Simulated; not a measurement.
# F_i (8-fold void) in KF (Fm-3m): charge-transition levels and formation energies

Aim: at which Fermi levels does F_i (8-fold void) in KF (Fm-3m) change its charge? The model is a cell of 54 host atoms with 1 F put in.

Method: place-levels on PBEsol runs: charge-transition levels and formation energies with image-charge correction and potential alignment at the atomic sites; PAW set soft_1.

## Step 1: Set-up

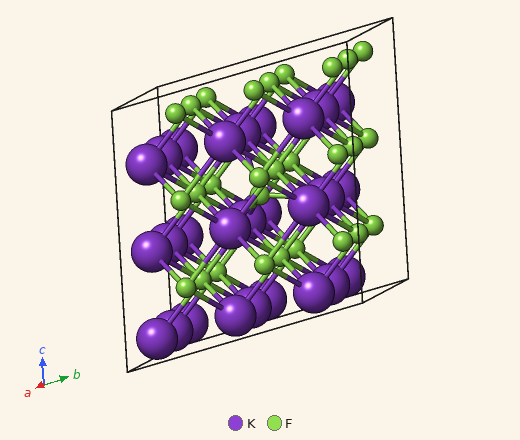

The cell as given, slightly off an axis (potassium purple, fluorine green). Bonds to atoms that aren't drawn are left out.

The cell holds 55 atoms: 27 K and 28 F. Cell: a = 11.262 Å, b = 11.262 Å, c = 11.262 Å, α = 60.0°, β = 60.0°, γ = 60.0°. It derives from KF (space group Fm-3m). Nearest the centre at fractional (0.750, 0.750, 0.083): F55 at 0.00 Å, F54 at 2.30 Å, K49 at 2.30 Å, F32 at 2.30 Å, F44 at 2.30 Å, K13 at 2.30 Å, K37 at 2.30 Å, K51 at 2.30 Å.

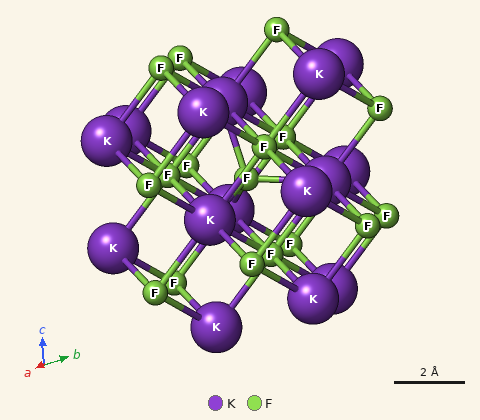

The atoms within 5 Å of the centre.

Screening for the image-charge correction: ε∞ = 2.02, ε0 = 6.21, from a response run on this crystal (DFPT, PBEsol) at that run's own cell.

The cell's shortest repeat is 11.3 Å.

## Step 2: What was run first

A transition level is the Fermi level at which two charge states cost the same, so each charge needs its own total energy, at its own relaxed structure.

Random displacements of about 0.05 Å break the site symmetry at the start, so that the relaxation can reach a distorted minimum if there is one. Forces are taken at one point at (¼, ¼, ¼). The cell holds 1 electron more than the neutral one, with a uniform background that keeps it neutral on the whole.

The sampling was tested on the host first: at the k-points planned (1x1x1 shifted 0.25 0.25 0.25) its energy lies 0.000 eV an atom from the dense-mesh value, under the bound of 0.02 eV set for this test; that bounds the host's error, not the defect's.

One state's input; the others differ in charge, spin, start and seed, and in occupations where the table says so.

Input file qm1.relax/input.yaml:

```yaml
crystal:
  lattice:
    - [0.0, 7.9632402, 7.9632402]
    - [7.9632402, 0.0, 7.9632402]
    - [7.9632402, 7.9632402, 0.0]
  atoms:
    - { symbol: K, position: [0.0, 0.0, 0.0] }
    - { symbol: F, position: [0.16666667, 0.16666667, 0.16666667] }
[... 2 atom lines left out ...]
    - { symbol: K, position: [0.0, 0.0, 0.66666667] }
[... 1 atom line left out ...]
    - { symbol: K, position: [0.0, 0.33333333, 0.0] }
[... 4 atom lines left out ...]
    - { symbol: F, position: [0.16666667, 0.5, 0.83333333] }
    - { symbol: K, position: [0.0, 0.66666667, 0.0] }
[... 3 atom lines left out ...]
    - { symbol: K, position: [0.0, 0.66666667, 0.66666667] }
[... 1 atom line left out ...]
    - { symbol: K, position: [0.33333333, 0.0, 0.0] }
[... 4 atom lines left out ...]
    - { symbol: F, position: [0.5, 0.16666667, 0.83333333] }
[... 1 atom line left out ...]
    - { symbol: F, position: [0.5, 0.5, 0.16666667] }
[... 5 atom lines left out ...]
    - { symbol: F, position: [0.5, 0.83333333, 0.16666667] }
[... 3 atom lines left out ...]
    - { symbol: F, position: [0.5, 0.83333333, 0.83333333] }
    - { symbol: K, position: [0.66666667, 0.0, 0.0] }
[... 3 atom lines left out ...]
    - { symbol: K, position: [0.66666667, 0.0, 0.66666667] }
[... 2 atom lines left out ...]
    - { symbol: F, position: [0.83333333, 0.5, 0.16666667] }
    - { symbol: K, position: [0.66666667, 0.33333333, 0.33333333] }
[... 2 atom lines left out ...]
    - { symbol: F, position: [0.83333333, 0.5, 0.83333333] }
    - { symbol: K, position: [0.66666667, 0.66666667, 0.0] }
    - { symbol: F, position: [0.83333333, 0.83333333, 0.16666667] }
    - { symbol: K, position: [0.66666667, 0.66666667, 0.33333333] }
[... 2 atom lines left out ...]
    - { symbol: F, position: [0.83333333, 0.83333333, 0.83333333] }
    - { symbol: F, position: [0.75, 0.75, 0.083333] }
  host:
    repeats: [3, 3, 3]
    atoms:
      - { symbol: K, position: [0.0, 0.0, 0.0] }
      - { symbol: F, position: [0.5, 0.5, 0.5] }
total_charge: -1
basis:
  ecutwfc: 420
  xc_grid: 2
hamiltonian:
  xc: pbesol
  pseudopotentials: { kind: paw, paw: { folder: soft_1 }, xc_functional: pbe }
kpoints:
  mp_grid: { grid: [1, 1, 1], shift: [0.25, 0.25, 0.25] }
scf:
  occupations: { method: fixed }
  max_iter: 80
output:
  forces: true
  charged_corrections:
    epsilon: 2.02
    static_epsilon: 6.21
    defect_position: [0.75, 0.75, 0.083333]
relax:
  f_tol: 0.02
  max_steps: 80
  random_displacement: { amplitude: 0.05, seed: 998 }
checkpoint:
  write: "../qm1.relax.run"
  compress: false
  write_wavefunctions: true
  write_every: 100000
```

Launch:

```console
dft run input.yaml --threads 4 --pin off --max-ram 7536MiB --backend cpu --events-out ev --progress --plain --runs-dir out
```

The relaxed structure is kept and the sampling changed to a 2×2×2 shifted mesh.

The run of this state that the levels use, under PBEsol:

Input file qm1.point/input.yaml:

```yaml
crystal:
  checkpoint: "../qm1.relax.run"
  host: checkpoint
total_charge: -1
basis:
  ecutwfc: 420
  xc_grid: 2
hamiltonian:
  xc: pbesol
  pseudopotentials: { kind: paw, paw: { folder: soft_1 }, xc_functional: pbe }
kpoints:
  mp_grid: { grid: [2, 2, 2], shift: [0.5, 0.5, 0.5] }
scf:
  occupations: { method: fermi_dirac, width: 0.01 }
  max_iter: 80
output:
  forces: true
  eigenvalues: true
  charged_corrections:
    epsilon: 2.02
    static_epsilon: 6.21
    defect_position: [0.75, 0.75, 0.083333]
  eigenstates: { localisation: true }
  populations: true
  band_densities: [{ bands: [v1, v1] }, { bands: [c1, c1] }]
  write_density: true
  write_potential: true
  volumetric_format: npy
  elf: true
checkpoint:
  read: "../qm1.relax.run"
  write: "../qm1.point.run"
  compress: false
  write_wavefunctions: false
  write_every: 100000
```

Relaxations under PBEsol at one point at (¼, ¼, ¼); times on 4 threads of Arm Neoverse V1, shared host:

```
charge  moment (μB)  occupations        outcome  steps  largest displacement against the far atoms (Å)     time
    −1            0        fixed      converged      5                                            0.43     58 s
     0            1        fixed      converged     10                                            1.13  5.7 min
    +1            0        fixed  not converged      -                                               -     56 s
    +1            0  fermi-dirac      converged     12                                            1.33  5.2 min
    +1            2        fixed      converged      8                                            0.60  8.3 min
```

Single points under PBEsol at a 2×2×2 shifted mesh; times on 4 threads of Arm Neoverse V1, shared host:

```
charge  moment (μB)  occupations    outcome     time
    −1            0  fermi-dirac  converged     84 s
     0            1  fermi-dirac  converged  2.9 min
    +1            0  fermi-dirac  converged     88 s
    +1            2  fermi-dirac  converged  4.2 min
```

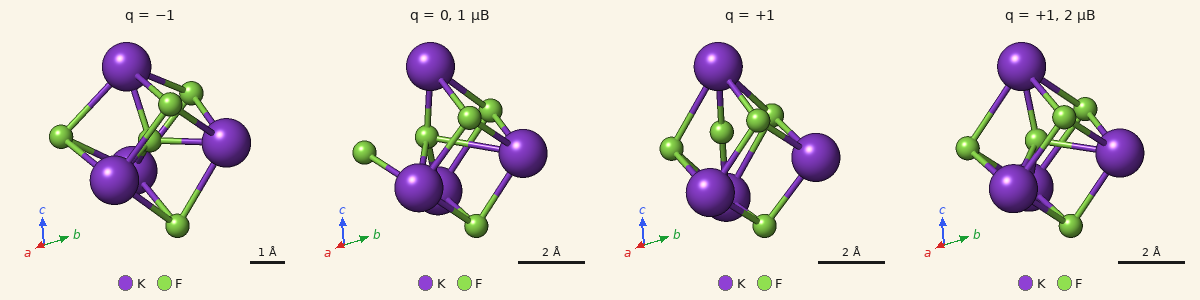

The structures near the centre after relaxation with PBEsol, by charge.

Distances (Å) from F55 to the nearest atoms after relaxation with PBEsol:

```
charge  moment (μB)      1.      2.      3.      4.      5.      6.
    −1            0  K 2.33  K 2.33  K 2.33  K 2.33  F 2.72  F 2.72
     0            1  F 2.03  F 2.33  K 2.35  K 2.35  K 2.74  K 3.14
    +1            0  F 1.72  F 1.72  K 2.41  K 2.41  F 3.25  F 3.25
    +1            2  F 2.13  F 2.17  K 2.38  K 2.38  K 2.65  K 2.68
```

## Step 3: Levels against the band edges, PBEsol

A charged cell interacts with its images and the background, and its potential has another zero than the host's. place-levels removes the first by a point-charge model, screened by the static dielectric constant since the ions have relaxed around the charge, and the second by comparing potentials at atoms far from the defect.

The host is a run of the defect-free crystal in the same cutoffs, grids and k-points, so that basis and sampling errors cancel in part in the differences. Its band edges come from a run of the primitive cell that searches the zone for them. Chemical potentials are energies per atom of F (F2 molecule), run with the same functional and cutoff.

Input file levels.point.yaml:

```yaml
host:
  run: host.point.run
  levels_from: { run: edges.point.run }
states: [qm1.point.run, q0_M1.point.run, qp1.point.run, qp1_M2.point.run]
geometry_from:
  qm1.point.run: qm1.relax.run
  q0_M1.point.run: q0_M1.relax.run
  qp1.point.run: qp1.relax_smeared.run
  qp1_M2.point.run: qp1_M2.relax.run
chemical_potentials:
  F:
    energy: -797.650638
    dataset: "<sha256 of the dataset>"
epsilon: 2.02
static_epsilon: 6.21
vertical:
  - { from: qm1.point.run, to: qm1.point_neutral.run }
  - { from: qp1.point.run, to: qp1.point_neutral.run }
  - { from: qp1_M2.point.run, to: qp1_M2.point_neutral.run }
```

Launch:

```console
dft place-levels levels.point.yaml -- --threads 4 --pin off --max-ram 7536MiB
```

Numbers of over 12 decimals in the logs are rounded to 6 here.

The program printed:

```text
[... repeated set-up lines and file paths are left out, and long positions are rounded to six places ...]
(+1/0) 0.210 eV beneath the valence edge, in the valence band
(0/-1) 1.359 eV above the valence edge, 4.786 eV under the conduction edge
formation energy of charge +1: +0.764 eV with the Fermi level at the valence edge
formation energy of charge 0: +0.554 eV with the Fermi level at the valence edge
formation energy of charge -1: +1.913 eV with the Fermi level at the valence edge
vertical -1 to 0: no energy, since no alignment is typed
  the change from vertical[0].from (qm1.point.run) to vertical[0].to (qm1.point_neutral.run): by its potential at epsilon 2.02 it stands at 0.800 0.800 0.131, with an rms radius of about 3.2 Å (1.8 1.8 1.8 Å across the planes of the cell's vectors); [...]
vertical +1 to 0: no energy, since no alignment is typed
  the change from vertical[1].from (qp1.point.run) to vertical[1].to (qp1.point_neutral.run): by its potential at epsilon 2.02 it stands at 0.669 0.667 0.166, with an rms radius of about 2.2 Å (1.5 1.5 0.4 Å across the planes of the cell's vectors); [...]
vertical +1 to 0: no energy, since no alignment is typed
  the change from vertical[2].from (qp1_M2.point.run) to vertical[2].to (qp1_M2.point_neutral.run): by its potential at epsilon 2.02 it stands at 0.823 0.826 0.118, with an rms radius of about 4.3 Å (2.5 2.5 2.6 Å across the planes of the cell's vectors); [...]
  edges by pbesol of host.levels_from (edges.point.run), its mesh sampled to repeats of 33.79 Å (the valence edge +0.026 eV and the conduction edge -0.203 eV from those of the host's own run), gap 6.145 eV; the host is sampled to repeats of 22.52 Å
  the defect's cells are sampled to repeats of 22.52 Å, like sampling
  charge +1: -63414.3504 eV with its correction of +0.416 eV, at epsilon 6.21, aligned at sites: +0.0827 eV, mean over 22 atomic sites at or beyond 5.63 Å from the defect at [0.7500, 0.7500, 0.0833], with +0.000000 for the charge's moments and without [...]
  charge 0: +0.000 eV for its dipole among its images, +0.000 omitted
  charge -1: -63410.2353 eV with its correction of +0.283 eV, at epsilon 6.21, aligned at sites: +0.0506 eV, mean over 22 atomic sites at or beyond 5.63 Å from the defect at [0.7500, 0.7500, 0.0833], with +0.000000 for the charge's moments and without [...]
  charge +1: states[3] (qp1_M2.point.run) stands 0.018 eV higher, with a moment of 2.00 μB against 0.00
  states[3] (qp1_M2.point.run): levels filled in part (TS 0.015 eV): its energy is of no whole electron's
  of states[2] (qp1.point.run): its displacements don't fall off away from the defect: farther atoms stand 0.049 Å off the host's places. [...]
  of states[1] (q0_M1.point.run): its displacements don't fall off away from the defect: farther atoms stand 0.04 Å off the host's places. [...]
  of states[0] (qm1.point.run): it parts from the run at its places by a charge that spreads by about 1.8 Å along one vector (1.6 Å or more is wide), by its potential at epsilon 2.02, taken for that of held ions (one typed too small widens it), where the cell [...]
  of states[3] (qp1_M2.point.run): it parts from the run at its places by a charge that spreads by about 2.6 Å along one vector (1.6 Å or more is wide), by its potential at epsilon 2.02, taken for that of held ions (one typed too small widens it), where the [...]
  of vertical[0].from (qm1.point.run): its displacements don't fall off away from the defect: farther atoms stand 0.032 Å off the host's places. [...]
  vertical[0].to (qm1.point_neutral.run): levels filled in part (TS 0.015 eV): its energy is of no whole electron's
  of vertical[0].to (qm1.point_neutral.run): its displacements don't fall off away from the defect: farther atoms stand 0.032 Å off the host's places. [...]
  of vertical[1].from (qp1.point.run): its displacements don't fall off away from the defect: farther atoms stand 0.049 Å off the host's places. [...]
  of vertical[1].to (qp1.point_neutral.run): its displacements don't fall off away from the defect: farther atoms stand 0.049 Å off the host's places. [...]
  vertical[2].from (qp1_M2.point.run): levels filled in part (TS 0.015 eV): its energy is of no whole electron's
  of vertical[2].from (qp1_M2.point.run): its displacements don't fall off away from the defect: farther atoms stand 0.021 Å off the host's places. [...]
  of vertical[2].to (qp1_M2.point_neutral.run): its displacements don't fall off away from the defect: farther atoms stand 0.021 Å off the host's places. [...]
```

The job ended after 0.57 s (4 threads of Arm Neoverse V1, shared host).

Levels between the charges placed, in eV above the valence top:

```
        gap (eV)  (+1/0)  (0/−1)
PBEsol      6.15   -0.21    1.36
```

Corrections by state:

```
charge  moment (μB)  image terms and alignment (eV)  band filling (eV)  ε used  over the lowest of its charge, as the program ranks them, band filling apart (eV)
    +1          0.0                           0.416                  -    6.21                                                                              0.000
     0          1.0                           0.000                  -       -                                                                              0.000
    −1          0.0                           0.283                  -    6.21                                                                              0.000
    +1          2.0                           0.276                  -    6.21                                                                              0.018
```

The charged structures listed were also run neutral, and place-levels reads from each pair, by the potential or the spins, how wide the charge is by which they differ; that can be the carrier of either run.

```
charge  rms radius (Å)  spread where it is widest against the cell (Å)  wide from (Å)  reading
    +1             2.2                                            1.51           1.59   narrow
    −1             3.2                                            1.84           1.59     wide
```

The neutral runs of these pairs need not share the spin of the lowest neutral state, and very wide values only mean spread over the cell.

From the program's caveats on the states, each cut to its opening words:

- charge +1: its displacements don't fall off away from the defect: farther atoms stand 0.049 Å off the host's places
- charge 0 (1 μB): its displacements don't fall off away from the defect: farther atoms stand 0.04 Å off the host's places
- charge −1: it parts from the run at its places by a charge that spreads by about 1.8 Å along one vector (1.6 Å or more is wide), by its potential at epsilon 2.02, taken [...]
- charge −1: its displacements don't fall off away from the defect: farther atoms stand 0.032 Å off the host's places
- charge +1 (2 μB): it parts from the run at its places by a charge that spreads by about 2.6 Å along one vector (1.6 Å or more is wide), by its potential at epsilon 2.02, taken [...]
- charge +1 (2 μB): its displacements don't fall off away from the defect: farther atoms stand 0.021 Å off the host's places

Chemical potentials of the elements' reference phases, run alike. Formation energy by charge state (elemental references; gap 6.15 eV):

```
charge  at valence top (eV)  at conduction bottom (eV)  correction included (eV)
    +1                 0.76                       6.91                      0.42
     0                 0.55                       0.55                      0.00
    −1                 1.91                      -4.23                      0.28
```

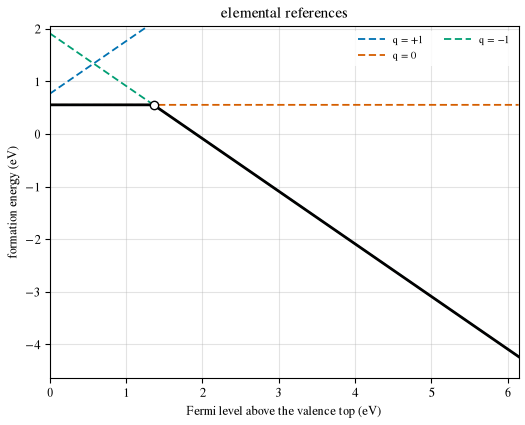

Formation energy against Fermi level; the thick line follows the lowest charge state and circles mark the transition levels.

Charge transition levels, in eV, zero at the valence-band top of the host:

```
                   conduction bottom  valence top
F_i (8-fold void)               6.15         0.00
```

```
                    level  energy (eV)
F_i (8-fold void)  (+1/0)        -0.21
F_i (8-fold void)  (0/−1)         1.36
```

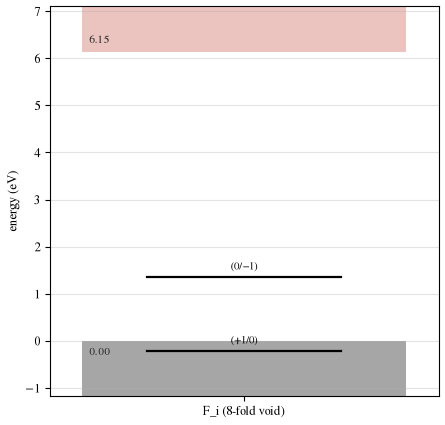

Charge transition levels. Shaded: valence and conduction bands.

## Step 4: Outcome

```yaml
gap_of_the_host: 6.15 eV (PBEsol)
level_plus_1_over_0: 0.21 eV below the valence top
level_0_minus_1: 1.36 eV above the valence top
lowest_of_the_charges_placed_just_above_the_valence_top_0p02_ev: 0
lowest_of_the_charges_placed_just_below_the_conduction_bottom_0p02_ev: −1
lowest_formation_energy_at_mid_gap_of_the_charges_run_elemental_references: -1.16 eV
```

Of the charges placed (−1, 0 and +1), the lowest changes at 1.36 eV (0/−1) above the valence top, in a gap of 6.15 eV. Charges below −1 were not placed, so these runs say nothing of levels that involve them. States placed: +1 at 0 μB and 2 μB; 0 at 1 μB; −1 at 0 μB. Other spin states or structures, where not listed, weren't placed. At charge 0 and +1 the atom put in ends up to 1.3 Å from its starting place, so the name tells the start alone and the levels can join different sites. What this leaves open: PBEsol makes the gap too small and tends to spread out bound carriers; where a gas molecule sets a chemical potential or the host's formation energy, its binding is uncorrected.

[Logs are printed without paths, hosts, clocks, repeated set-up lines and the standing remarks that a program may print on its own settings, such as how far it seeks lower states.]

[Hosts, paths, dates, database ids (printed as entryN), source tags and the programs' standing remarks are cut or masked in the printed files.]

[Where a table of states has a column of steps, it counts the stored structures, which are thinned; the runs took as many ionic steps or more.]

[A defect's name tells the site on which it was built; relaxed atoms can leave that site.]

[For some hosts the program warned that the k-mesh of the response run may be too coarse for force constants and the static dielectric constant; such warnings are not shown here.]
